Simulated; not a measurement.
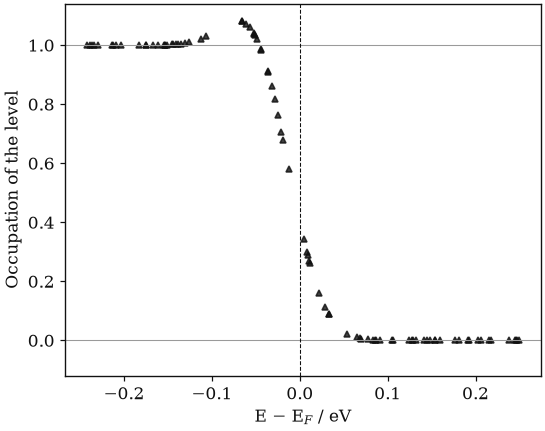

Occupations of the one-electron levels of the k mesh against their energy, from a run on TiNb, space group Cmmm, 2 atoms in the cell, with the program.

**Which smearing scheme was used (Fermi-Dirac, Gaussian, Methfessel-Paxton or cold), and about what width?**

cold (Marzari-Vanderbilt) smearing with a width of 0.05 eV. The occupations overshoot 1 below the Fermi level (up to 1.08) but never turn negative, and they are not symmetric about it.

Run time: the run behind this (2 atoms in its input) needed 50 s of wall time on one thread of Intel Xeon Platinum 8259CL (Skylake/Cascade Lake). The host was shared with other jobs. The program was a development build.
